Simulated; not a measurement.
# C2H4BF3O: reading failed and doubtful runs

Aim: try 3 inputs for C2H4BF3O as typed, read how each ends, and find what has to change.

Computed with an electronic-structure code, Gaussian basis. Level: the settings change from run to run.

**1. The molecule**

The geometry comes from an earlier relaxation with PBE0-D4 in a triple-zeta def2 set; it is a stationary point, not always the lowest conformer.

SMILES `BOCC(F)(F)F`, 11 atoms, charge 0, spin multiplicity 1.

Atoms are counted from 1 here; the program's logs count them from 0.

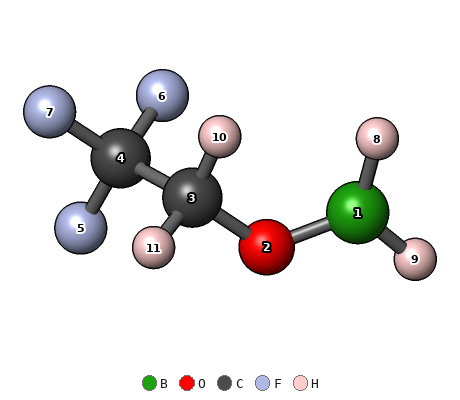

The structure; boron green, oxygen red, carbon dark grey, fluorine light blue, hydrogen pink; atoms are numbered from 1 in the order of the file.

**2. Attempt 1**

in.yaml reads:

```yaml
crystal:
  periodic: [false, false, false]
  atoms:
    - {symbol: B, position_ang: [-0.204287, -1.365079, 1.631362]}
    - {symbol: O, position_ang: [0.622596, -0.267670, 0.841786]}
    - {symbol: C, position_ang: [0.352292, -0.216933, -0.785166]}
    - {symbol: C, position_ang: [0.017382, 1.133112, -0.812085]}
    - {symbol: F, position_ang: [0.852536, 2.176565, -0.348444]}
    - {symbol: F, position_ang: [-1.426532, 1.458560, -0.369147]}
    - {symbol: F, position_ang: [-0.192975, 1.344353, -1.951431]}
    - {symbol: H, position_ang: [-0.967625, -1.958781, 1.013098]}
    - {symbol: H, position_ang: [-0.245344, -1.113566, 2.586620]}
    - {symbol: H, position_ang: [-0.336753, -1.015998, -1.194577]}
    - {symbol: H, position_ang: [1.075359, -0.057258, -1.055016]}
basis:
  gaussian: {orbitals: def2-mTZVP, fitting: {mean_field: cc-pVTZ-jkfit}}
total_charge: 1
magnetization: {spin_polarized: true, initial_magnetization: 1}
hamiltonian: {xc: {name: SPW92}}
relax: {f_tol: 0.001, max_steps: 1}
output: {forces: true}
```

The run is started by

```bash
dft run in.yaml --threads 4 --pin off --events-out ev --progress --plain --max-ram 11315MiB
```

Log:

```text
Functional definition: SPW92
  name "SPW92"
  cite "Dirac, Proc. Camb. Phil. Soc. 26, 376 (1930) doi:10.1017/S0305004100016108"
  cite "Slater, Phys. Rev. 81, 385 (1951) doi:10.1103/PhysRev.81.385"
  cite "Perdew & Wang, Phys. Rev. B 45, 13244 (1992) doi:10.1103/PhysRevB.45.13244"
  exchange = slater_x
  correlation = pw_c
673 factors; integrals over basis functions are off by at most 2.5e-1 eV
mean field evaluation 1: about -12889.9156 eV, gradient 6.5e1 eV
mean field evaluation 2: about -12760.2082 eV, gradient 1.6e2 eV
mean field evaluation 4: about -12899.3561 eV, gradient 3.4e1 eV
mean field evaluation 8: about -12900.0576 eV, gradient 3.8e1 eV
mean field evaluation 16: about -12906.1606 eV, gradient 1.5e-4 eV
mean field evaluation 32: about -12906.1295 eV, gradient 9.4e-2 eV
mean field evaluation 64: about -12905.8622 eV, gradient 2.1e0 eV
mean field -12906.16056731 eV, -474.2926527388 hartree, gradient 1.7e-5 eV, S^2 0.752970; 6 other end points of the search recorded, 0 dependent functions left out
the calculation of the forces begins
reference -12906.16060006 eV, -474.2926539424 hartree; 28, 27 occupied and 122, 123 virtual orbitals, 673 factors
relax step   1: F+E_penalty+E_count = -12906.16056731 eV  Δ(F+E_penalty+E_count) = +0.000e0 eV  max|allowed force component| = 2.549e1 eV/Å  Δτ_max = 0.0000 Å  (333 SCF iters, accepted)
Error: geometry relaxation did not converge after 1 steps: max|allowed force component| = 2.55e1 eV/Å (threshold 1.0e-3). Raise `relax.max_steps` over both its present limit and 1, loosen `relax.f_tol`, or start from a geometry closer to equilibrium. Where this run's directory can be resumed (`checkpoint.write`), a resume goes on for up to `relax.max_steps` more
```

It took 6.5 s on 4 threads of Arm Neoverse V2, shared host.

**Diagnosis.** It stopped unconverged. The relaxation is allowed too few steps for its threshold. The start was also shaken off the relaxed geometry, so there is far to go. It also asks for charge 1 and multiplicity 2, another species or state than the molecule above. Its coordinates are also moved off the relaxed structure (shortest distance 0.79 Å, against 1.09 Å), and have to be restored too. Cure: raise relax.max_steps, and set charge and spin to those of the species named.

**3. Attempt 2**

in.yaml reads:

```yaml
crystal:
  periodic: [false, false, false]
  atoms:
    - {symbol: B, position_ang: [-0.170504, -1.208951, 1.556791]}
    - {symbol: O, position_ang: [0.598583, -0.352498, 0.856874]}
    - {symbol: C, position_ang: [0.449238, -0.187191, -0.525306]}
    - {symbol: C, position_ang: [-0.123676, 1.182518, -0.825001]}
    - {symbol: F, position_ang: [0.655465, 2.164086, -0.373345]}
    - {symbol: F, position_ang: [-1.332282, 1.339411, -0.277517]}
    - {symbol: F, position_ang: [-0.249727, 1.330957, -2.149209]}
    - {symbol: H, position_ang: [-0.982267, -1.885497, 0.986391]}
    - {symbol: H, position_ang: [0.017141, -1.253771, 2.734479]}
    - {symbol: H, position_ang: [-0.223914, -0.933951, -0.957095]}
    - {symbol: H, position_ang: [1.427343, -0.251915, -1.006463]}
basis:
  gaussian: {orbitals: aug-cc-pVDZ}
magnetization: {spin_polarized: true, initial_magnetization: 6}
hamiltonian: {xc: {name: r2SCAN}, dispersion: d4}
output: {forces: true}
```

The command is unchanged.

Log (excerpt; [...] marks lines left out):

```text
Functional definition: r2SCAN
  name "r2SCAN"
  cite "Furness, Kaplan, Ning, Perdew & Sun, J. Phys. Chem. Lett. 11, 8208 (2020) doi:10.1021/acs.jpclett.0c02405"
  cite "Furness, Kaplan, Ning, Perdew & Sun, J. Phys. Chem. Lett. 11, 9248 (2020) doi:10.1021/acs.jpclett.0c03077"
  parent r2scan
[...]
1638 factors; their error is unknown
[...]
mean field -12985.97417895 eV, -477.2257488668 hartree, gradient 3.7e-5 eV, S^2 12.010843; 10 other end points of the search recorded, 0 dependent functions left out
[...]
reference -12985.97422025 eV, -477.2257503847 hartree; 31, 25 occupied and 166, 172 virtual orbitals, 1638 factors
Total energy: -12986.02468773 eV, -477.2276050304 hartree
Atom 0 at    -0.170504    -1.208951     1.556791 Å, force    -1.627764    -2.319679     2.497270 eV/Å
Atom 1 at     0.598583    -0.352498     0.856874 Å, force     3.565025     2.621725     1.898589 eV/Å
Atom 2 at     0.449238    -0.187191    -0.525306 Å, force     0.530047     2.924372    -2.948223 eV/Å
Atom 3 at    -0.123676     1.182518    -0.825001 Å, force    -1.224408     0.980684     0.016086 eV/Å
Atom 4 at     0.655465     2.164086    -0.373345 Å, force     1.245713     0.333784     0.169906 eV/Å
Atom 5 at    -1.332282     1.339411    -0.277517 Å, force    -0.837986    -0.387175     0.126633 eV/Å
Atom 6 at    -0.249727     1.330957    -2.149209 Å, force    -0.233951     0.621290    -1.577920 eV/Å
Atom 7 at    -0.982267    -1.885497     0.986391 Å, force    -1.031342    -1.118189     0.222306 eV/Å
Atom 8 at     0.017141    -1.253771     2.734479 Å, force    -0.701306    -0.974511     2.211837 eV/Å
Atom 9 at    -0.223914    -0.933951    -0.957095 Å, force    -1.902492    -2.106374    -1.435189 eV/Å
Atom 10 at     1.427343    -0.251915    -1.006463 Å, force     2.218465    -0.575927    -1.181296 eV/Å
Dipole moment:    -0.219216     0.364651     1.015481 e Å
```

Wall time 45 s (4 threads of Arm Neoverse V2, shared host); peak memory 0.57 GiB.

What is wrong: It ended without an error, which proves nothing about the input. The spin is set far too high for this molecule. It asks for 6 unpaired electrons; the ground state has 0. Its energy belongs to an excited spin state, not the ground state. To mend it, set initial_magnetization back to that of the ground state.

**4. Attempt 3**

in.yaml reads:

```yaml
crystal:
  periodic: [false, false, false]
  atoms:
    - {symbol: B, position_ang: [-0.170504, -1.208951, 1.556791]}
    - {symbol: O, position_ang: [0.598583, -0.352498, 0.856874]}
    - {symbol: C, position_ang: [0.449238, -0.187191, -0.525306]}
    - {symbol: C, position_ang: [-0.123676, 1.182518, -0.825001]}
    - {symbol: F, position_ang: [0.655465, 2.164086, -0.373345]}
    - {symbol: F, position_ang: [-1.332282, 1.339411, -0.277517]}
    - {symbol: F, position_ang: [-0.249727, 1.330957, -2.149209]}
    - {symbol: H, position_ang: [-0.982267, -1.885497, 0.986391]}
    - {symbol: H, position_ang: [0.017141, -1.253771, 2.734479]}
    - {symbol: H, position_ang: [-0.223914, -0.933951, -0.957095]}
    - {symbol: H, position_ang: [1.427343, -0.251915, -1.006463]}
basis:
  gaussian: {orbitals: "6-31G*"}
hamiltonian: {xc: {name: HF}}
correlation: {method: mp2, frozen_orbitals: {B: 0}}
accuracy: high
output: {forces: true}
```

Same command.

Log:

```text
Functional definition: HF
  name "HF"
  cite "Fock, Z. Phys. 61, 126 (1930) doi:10.1007/BF01340294"
  parent pbe
  exchange = exact_x
  correlation = 0
Error: "frozen_orbitals" has no count for O
```

It took 0.05 s on 4 threads of Arm Neoverse V2, shared host.

What is wrong: The program refused the input. Frozen orbitals are typed for one element alone, and the program wants a count for each. Cure: leave frozen_orbitals out, or give every element a count that its core really has.

**5. Summary**

| attempt | level | ended | cause | time |
| --- | --- | --- | --- | --- |
| 1 | SPW92/def2-mTZVP | not converged | the relaxation is allowed too few steps for its threshold | 6.5 s |
| 2 | r2SCAN/aug-cc-pVDZ | converged | the spin is set far too high for this molecule | 45 s |
| 3 | MP2/6-31G* | refused | frozen orbitals are typed for one element alone, and the program wants a count for each | 0.05 s |

In words: 1 not converged, 1 converged, 1 refused. A refusal costs next to no computing time. The dangerous case is the input that converges on a wrong geometry, charge, spin, basis or grid: often only a look at the input shows it.
